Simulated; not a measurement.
# Constant-energy maps of trilayer CaHCl

Three sheets of CaHCl, cut from the crystal (space group P4/nmm), with relaxed atoms (a = 3.851 Å in the plane). Each panel shows, at one energy, how strongly the states near the upper side of the sheet fill the zone, whose edge is drawn. Computed with LDA (a plane-wave cutoff of 420 eV and 8 × 8 × 1 k-points). Energies count from the highest filled state on the mesh of k-points.

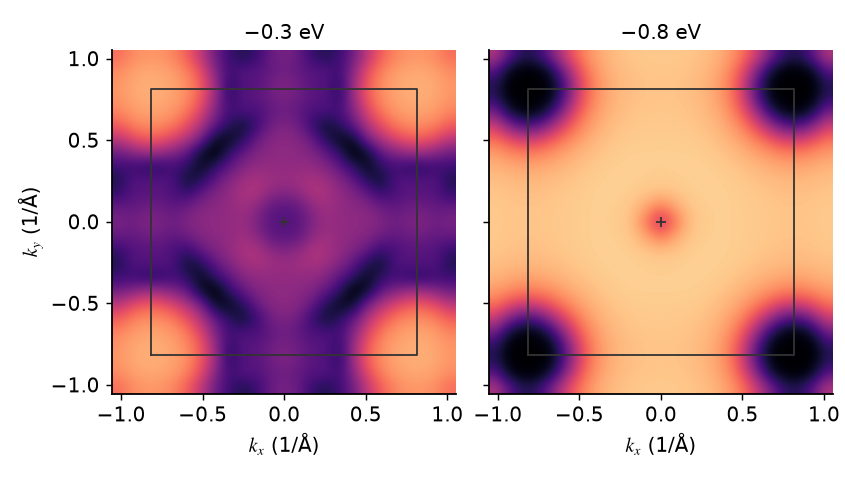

The weight is largest 0.6 1/Å from Γ for −0.3 eV and at a corner of the zone for −0.8 eV.

The maps come from a grid 0.08 1/Å apart, with levels 160 meV wide and colours smoothed between the points, so contours are blurred, and faint weight can be the tail of states at nearby energies. Dark means much weight, and each panel has its own colour scale. Whether CaHCl takes this crystal structure at room conditions isn't tested here. Spin–orbit coupling is left out.

Wall times of the underlying runs (LDA, CaHCl, 18 atoms, k-mesh 8×8×1, cutoff 420 eV), all on 4 threads of Intel Xeon Platinum 8488C (Sapphire Rapids), shared host:

| run | wall time |
| --- | --- |
| SCF, states at listed k-points, fields at the nuclei and DOS | 34 s |
| SCF and states at listed k-points | 62 s |
